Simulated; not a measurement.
# Electron–phonon scattering in ScAl3 (Pm-3m), part 2 of 4

How good a conductor is ScAl3 (Pm-3m) when only phonons scatter, and how much computing does the answer need?

DFT PBE, scalar-relativistic, plane waves, PAW.

So far. Step 2 (Relaxing cell and atoms): The largest force is now zero by symmetry and the largest stress component 0.010 GPa, small enough for phonons. The relaxed cell has a = 4.106 Å (conventional setting).

### Step 3. Phonons: q 2×2×2, k 4×4×4

Couplings are defined for a stable lattice alone, so phonons come first.

File input.yaml:

```yaml
crystal:
  lattice:
    - [4.1063592485, 0.0, 0.0]
    - [0.0, 4.1063592485, 0.0]
    - [0.0, 0.0, 4.1063592485]
  atoms:
    - { symbol: Sc, position: [0.0, 0.0, 0.0] }
    - { symbol: Al, position: [0.5, 0.0, 0.5] }
    - { symbol: Al, position: [0.0, 0.5, 0.5] }
    - { symbol: Al, position: [0.5, 0.5, 0.0] }
kpoints:
  mp_grid: { grid: [4, 4, 4] }
hamiltonian:
  xc: pbe
scf:
  occupations: { method: methfessel_paxton, width: 0.2 }
output:
  eigenvalues: true
phonons:
  method: dfpt
  qmesh: [2, 2, 2]
  temperatures: { t_max: 1000, t_step: 50 }
  qpath:
    path:
      - [[0.0, 0.0, 0.0], [0.0, 0.5, 0.0], [0.5, 0.5, 0.0], [0.0, 0.0, 0.0], [0.5, 0.5, 0.5], [0.0, 0.5, 0.0]]
      - [[0.5, 0.5, 0.5], [0.5, 0.5, 0.0]]
    npoints: 10
```

Launch:

```console
$ dft run input.yaml --threads 4 --pin off --max-ram 10240MiB --backend cpu --events-out ev --progress --plain --runs-dir out
```

Numbers of over 12 decimals in the logs are rounded to 6 here.

What it wrote:

```text
[...]
Crystal: 4 atoms, lattice volume = 69.242 Å³
Basis set: ecut = 420 eV, 1357 PW (Γ), exchange–correlation on 60×60×60 points (8 copies of the dense FFT grid, shifted against one another)
Bands: 14, of which v1, the nominal top of the filled ones, is band 10 counted from 1 (9 counted from 0)
Symmetry: 48 space group operations
k-points: 10 of 64
[...]
SCF iter   1: F=—  HF=-3750.012739 eV  |F-HF|=—  |Δ(HF+E_count)|=         —  Δρ=2.37e-3  dr2=9.20e-3  ethr=1.77e-3  ⟨swp⟩=4.8  Hψ=759  notcnv=0
[...]
SCF iter   8: F=-3750.010834 eV  HF=-3750.010834 eV  |F-HF|=0.00e0  |Δ(HF+E_count)|=  2.09e-11  S|Δr|=    0.00e0  Δρ=5.13e-8  dr2=1.78e-12  ethr=1.00e-12  ⟨swp⟩=4.9  Hψ=515  notcnv=0
the search or the solves at the SCF's close seem to have found levels that the self-consistency loop had missed (the run counts 1). By its estimate they hold under 1e-12 electrons; where the run keeps them, the occupations were computed again with them
SCF 1 converged in 8 iterations: F = -3750.010834 eV  dr2 = 1.78e-12
[...]
SCF iter   1: F=—  HF=-3750.010836 eV  |F-HF|=—  |Δ(HF+E_count)|=         —  Δρ=1.70e-7  dr2=1.52e-11  ethr=2.58e-8  ⟨swp⟩=3.0  Hψ=1129  notcnv=0
eigensolver tolerance schedule: the retry pair's looser diagonalisation over-reported the residual by 338492.57 of it (diagonalisation noise at an unbounded share of the residual, at the tolerance the schedule requests for it); recorded, not acted on — ethr = c·dr2/N_el stays at c = 1.0e-1
[...]
SCF iter   2: F=—  HF=-3750.010834 eV  |F-HF|=—  |Δ(HF+E_count)|=   2.51e-6  S|Δr|=    0.00e0  Δρ=1.02e-7  dr2=7.07e-12  ethr=1.00e-12  ⟨swp⟩=1.9  Hψ=485  notcnv=0
SCF iter   3: F=-3750.010834 eV  HF=-3750.010834 eV  |F-HF|=9.09e-13  |Δ(HF+E_count)|=  4.55e-13  S|Δr|=    0.00e0  Δρ=5.06e-8  dr2=1.37e-12  ethr=1.00e-12  ⟨swp⟩=1.0  Hψ=320  notcnv=0
SCF 2 converged in 3 iterations: F = -3750.010834 eV  dr2 = 1.37e-12
phonons: the bands overlap, so this run is a metal and interpolates without the dipole-dipole term. If the crystal is really an insulator or semiconductor, its LO-TO splitting is missing
NSCF: frozen V_eff on 10 k-points
[...]
DFPT response loops at q = (0, 0, 0) (fractional): preconditioner auto → Kerker (q_TF=auto, 2.218 Å⁻¹) (partly filled bands, converged f_vac=0.000); β = 1.00, the filter's whole step (`scf.mixing.beta` (0.50) is not read by the response loops under this deck's `scf.mixing.preconditioner`; to damp them name `kerker` or `kerker_dos`, under which they read `scf.mixing.beta`, and type it under 1.00, their step now; both keys bind the ground state too); Broyden in place of MSR1
[...]
SCF converged after 8 iterations
Stability not checked: this state was not tested for a lower state beside it, because cold or Methfessel-Paxton smearing, or corrected tetrahedra, fill the levels in a way that the test cannot read (fill_not_monotonic; see scf.lower_state_search)
Free energy (F): -3750.010834 eV
[...]
Internal energy: -3749.989295 eV  (E = F + TS)
E sigma→0 (E₀):  -3750.005449 eV
Entropy (-TS):   -0.021539 eV (-5.385 meV/atom)
Fermi energy:    9.118067 eV
[...]
--- Band table (eV; the first three rows and the last of 10) ---
  k-point 0: bands = [... 6 lower, 6.4893, 7.2964, 7.2964, 7.2964, 10.3676, 10.3831, 10.3831, 10.3831]
  k-point 1: bands = [... 6 lower, 6.9236, 7.3584, 7.3584, 8.7820, 10.1590, 10.1590, 10.5372, 11.4496]
  k-point 2: bands = [... 6 lower, 7.4075, 7.4075, 7.6468, 9.8869, 10.0770, 10.0770, 10.4566, 10.7094]
  k-point 9: bands = [... 6 lower, 4.3266, 4.6969, 6.1524, 6.1524, 6.1524, 10.0156, 11.6642, 11.6642]
--- Phonons (Γ-DFPT): 3 representative perturbations + reference (Σ response iterations 9) ---
  ASR residual: 5.722e-5 → 0.000e0 eV/Å²; symmetrization residual: 3.094e-6 eV/Å²
  ASR residual per site (eV/Å²): 3.58e-5 5.72e-5 5.72e-5 5.72e-5
  Γ frequencies (cm⁻¹): 0.00 0.00 0.00 226.32 226.32 226.32 252.87 252.87 252.87 324.19 324.19 324.19
--- Phonons (arbitrary-q DFPT): 4 irreducible q on the 2×2×2 mesh ---
  q = [0.0000, 0.0000, 0.0000] (star 1, of the zone-centre solve; hermiticity 6.72e-7, symmetrization 4.09e-13): 0.00 0.00 0.00 226.32 226.32 226.32 252.87 252.87 252.87 324.19 324.19 324.19
  q = [0.0000, 0.0000, -0.5000] (star 3, 7 solved perturbations in 171 linear systems a pass and spin channel, the states on 27 of 64 k-point pairs; hermiticity 1.23e-6, symmetrization 6.48e-14): 155.75 155.75 161.44 179.47 179.47 218.03 230.51 259.35 266.61 266.61 290.90 290.90
[...]
sum rule: each row above includes the acoustic sum rule's correction from the zone centre's row sums; it moved no ω² by more than (0.76 cm⁻¹)²
  mesh force constants: q→R imaginary residual 1.36e-17; ASR residual 5.722e-5 → 0.000e0 eV/Å²; symmetrization residual 9.770e-15 eV/Å²
  interpolated dispersion: 62 rows × 12 modes
  density of states and harmonic sums: on the 16×16×16 q-mesh, interpolated from the force constants of a 2×2×2 supercell (no non-analytic term)
  largest difference from the sums on the solved wave vectors: F 1.43e-1 eV, S 2.05e-4 and C_V 6.29e-5 eV/K
  zero-point energy: 0.161263 eV/cell   skipped modes (ω ≤ 0): 10, of them read as no rigid motion or as one in doubt: 7 (2.124e-2 modes/cell left out, lowest -77.19 cm⁻¹)   left out of the sums: 1.83e-3 of the cell's modes: C_V's classical limit lies that fraction below 3 k_B per atom; for a crystal, a wire or a layer, F and S can be off by more, and a phonons.interpolated_qmesh denser along its periods is the remedy for the sampling
```

The job ended after 13 s (4 threads of Arm Neoverse V2, shared host; peak memory 0.46 GiB; 47 s of CPU time).

In the SCF lines HF is the Harris–Foulkes energy and dr2 the Hartree energy of the density residual, in eV; the loop may stop once dr2 is under the threshold and the program's other checks hold. Hψ counts applications of the Hamiltonian.

This step gave:

| Quantity | Value |
| --- | --- |
| share of imaginary modes in the plain interpolation between solved wavevectors | 0.0023 |
| highest frequency, solved or plainly interpolated | 324.2 cm⁻¹ |

Solved on the 2×2×2 mesh alone; all other wavevectors are interpolated. The phonon branches at the labelled points (cm⁻¹):

```
    point  branch 1  branch 2  branch 3  branch 4  branch 9  branch 10  branch 11  branch 12
        Γ         0         0         0       226       253        324        324        324
        X       156       156       161       180       267        267        291        291
        M       -77       153       153       157       242        292        295        295
        Γ         0         0         0       226       253        324        324        324
        R       118       118       164       164       232        314        314        314
        X       156       156       161       180       267        267        291        291
jump to R       118       118       164       164       232        314        314        314
        M       -77       153       153       157       242        292        295        295
```

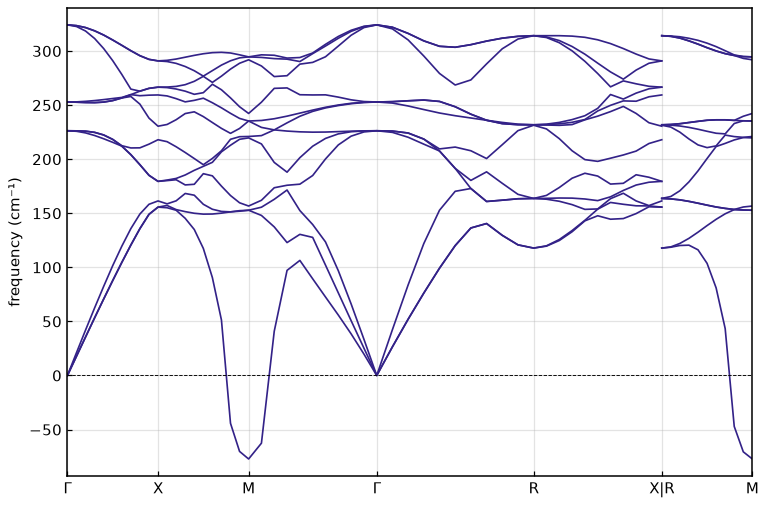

Phonon branches along the path.

Lowest modes at the softest wavevector of the mesh. The modes at q = (0.500, 0.000, 0.500) (shares of kinetic energy by element, %) (negative means imaginary):

```
mode  frequency (cm⁻¹)  Sc %  Al %
   1             -77.2     0   100
   2             152.8    80    20
   3             152.8    80    20
   4             156.7     0   100
   5             219.7     0   100
   6             221.0     0   100
```

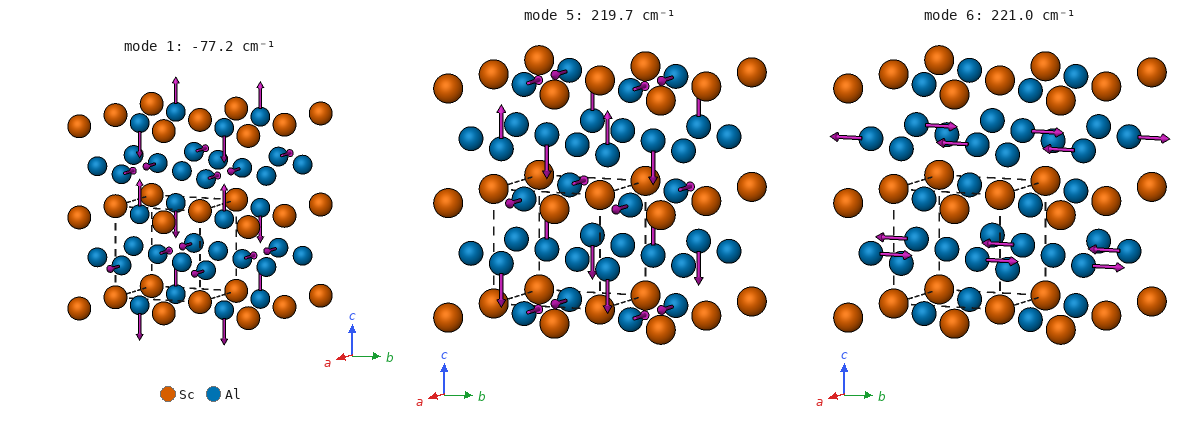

Displacement patterns of modes 1, 5 and 6 at q = (0.500, 0.000, 0.500); arrows are exaggerated. 2×2×2 cells are drawn. Some periodic images of atoms are drawn too.

Among the solved wavevectors the lowest mode, translations apart, is -77.2 cm⁻¹, imaginary.

### Step 4. Phonons by linear response: q 2×2×2, k 6×6×6

An imaginary mode on so few k-points may come from the sampling, so the phonons are repeated with another k mesh.

Changes to input.yaml since step 3:

```diff
@@ -11,3 +11,3 @@
 kpoints:
-  mp_grid: { grid: [4, 4, 4] }
+  mp_grid: { grid: [6, 6, 6] }
 hamiltonian:
```

What it wrote:

```text
[...]
Crystal: 4 atoms, lattice volume = 69.242 Å³
Basis set: ecut = 420 eV, 1357 PW (Γ), exchange–correlation on 60×60×60 points (8 copies of the dense FFT grid, shifted against one another)
Bands: 14, of which v1, the nominal top of the filled ones, is band 10 counted from 1 (9 counted from 0)
Symmetry: 48 space group operations
k-points: 20 of 216
[...]
SCF iter   1: F=—  HF=-3750.123058 eV  |F-HF|=—  |Δ(HF+E_count)|=         —  Δρ=2.35e-3  dr2=1.04e-2  ethr=1.77e-3  ⟨swp⟩=5.5  Hψ=3524  notcnv=0
automatic band count: the SCF goes on with 18 bands, as 14 were too few: they end inside the smearing window of the response
[...]
SCF iter   2: F=—  HF=-3750.121258 eV  |F-HF|=—  |Δ(HF+E_count)|=   1.80e-3  S|Δr|=    0.00e0  Δρ=1.18e-3  dr2=1.87e-3  ethr=5.22e-5  ⟨swp⟩=1.0  Hψ=520  notcnv=0
[...]
SCF iter   8: F=-3750.120802 eV  HF=-3750.120802 eV  |F-HF|=0.00e0  |Δ(HF+E_count)|=  1.41e-11  S|Δr|=    0.00e0  Δρ=3.21e-8  dr2=4.86e-13  ethr=1.00e-12  ⟨swp⟩=7.2  Hψ=1818  notcnv=0
SCF 1 converged in 8 iterations: F = -3750.120802 eV  dr2 = 4.86e-13
[...]
SCF iter   2: F=-3750.120802 eV  HF=-3750.120802 eV  |F-HF|=4.55e-13  |Δ(HF+E_count)|=   9.05e-8  S|Δr|=    0.00e0  Δρ=6.54e-8  dr2=2.33e-12  ethr=1.00e-12  ⟨swp⟩=3.8  Hψ=863  notcnv=0
SCF 2 converged in 2 iterations: F = -3750.120802 eV  dr2 = 2.33e-12
[...]
SCF converged after 8 iterations
[...]
Free energy (F): -3750.120802 eV
[...]
Internal energy: -3750.114598 eV  (E = F + TS)
E sigma→0 (E₀):  -3750.119251 eV
Entropy (-TS):   -0.006204 eV (-1.551 meV/atom)
Fermi energy:    9.225016 eV
Step filling:    the computed levels leave a gap of 0.0247 eV = 0.1 smearing widths at the electron count; against every level under it full and every level over it empty, smearing changes F+E_penalty+E_count by -4.066 meV and its σ→0 estimate by -2.515 meV
[...]
--- Band table (eV; the first three rows and the last of 20) ---
  k-point 0: bands = [... 6 lower, 6.4923, 7.2961, 7.2961, 7.2961, 10.3662, 10.3915, 10.3915, 10.3915, ... 4 higher]
  k-point 1: bands = [... 6 lower, 6.6910, 7.3288, 7.3288, 8.2504, 10.2589, 10.2589, 10.4668, 11.2662, ... 4 higher]
  k-point 2: bands = [... 6 lower, 7.2239, 7.3860, 7.3860, 9.3757, 10.1033, 10.1033, 10.6299, 10.6942, ... 4 higher]
  k-point 19: bands = [... 6 lower, 4.3271, 4.6931, 6.1537, 6.1537, 6.1537, 10.0202, 11.6764, 11.6764, ... 4 higher]
[...]
ASR residual: 4.784e-5 → 0.000e0 eV/Å²; symmetrization residual: 2.431e-6 eV/Å²
  ASR residual per site (eV/Å²): 1.70e-5 4.78e-5 4.78e-5 4.78e-5
[...]
--- Phonons (arbitrary-q DFPT): 4 irreducible q on the 2×2×2 mesh ---
[...]
interpolated dispersion: 62 rows × 12 modes
[...]
zero-point energy: 0.172172 eV/cell   skipped modes (ω ≤ 0): 3   left out of the sums: 6.10e-5 of the cell's modes: C_V's classical limit lies that fraction below 3 k_B per atom; for a crystal, a wire or a layer, F and S can be off by more, and a phonons.interpolated_qmesh denser along its periods is the remedy for the sampling
```

Elapsed: 26 s, on 4 threads; peak memory 0.55 GiB; 97 s of CPU time.

Numbers from this step:

```yaml
zero_point_energy: 0.1722 eV/cell
share_of_imaginary_modes_in_the_plain_interpolation_between_solved_wavevectors: 0
highest_frequency_solved_or_plainly_interpolated: 329.9 cm⁻¹
debye_temperature_second_moment: 443 K
```

Solved on the 2×2×2 mesh alone; all other wavevectors are interpolated. Phonon branches along the path, in cm⁻¹:

```
    point  branch 1  branch 2  branch 3  branch 4  branch 9  branch 10  branch 11  branch 12
        Γ         0         0         0       230       253        330        330        330
        X       172       172       179       179       270        270        304        304
        M       161       179       179       216       243        302        302        302
        Γ         0         0         0       230       253        330        330        330
        R       136       136       174       174       260        326        326        326
        X       172       172       179       179       270        270        304        304
jump to R       136       136       174       174       260        326        326        326
        M       161       179       179       216       243        302        302        302
```

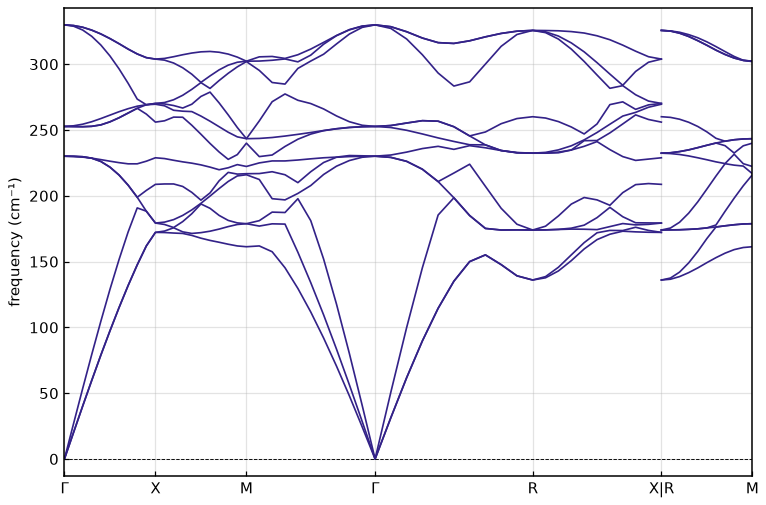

Phonon branches along the path.

Lowest modes at the softest wavevector of the mesh. The modes at q = (0.500, 0.500, 0.500) (shares of kinetic energy by element, %):

```
mode  frequency (cm⁻¹)  Sc %  Al %
   1             136.0     0   100
   2             136.0     0   100
   3             174.0    66    34
   4             174.0    66    34
   5             174.0    66    34
   6             232.4     0   100
```

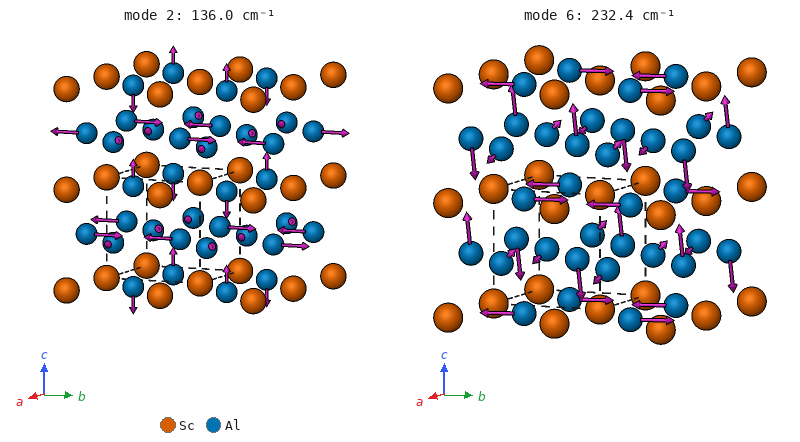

Displacement patterns of modes 2 and 6 at q = (0.500, 0.500, 0.500); arrows are exaggerated. 2×2×2 cells are drawn. Some periodic images of atoms are drawn too.

Among the solved wavevectors the lowest mode, translations apart, is 136 cm⁻¹, so these are real on this k mesh.

(Continued in part 3 of 4.)

[Logs are printed without paths, hosts, clocks, repeated set-up lines and the standing remarks that a program may print on its own settings, such as how far it seeks lower states.]

[Hosts, paths, dates, database ids (printed as entryN), source tags and the programs' standing remarks are cut or masked in the printed files.]
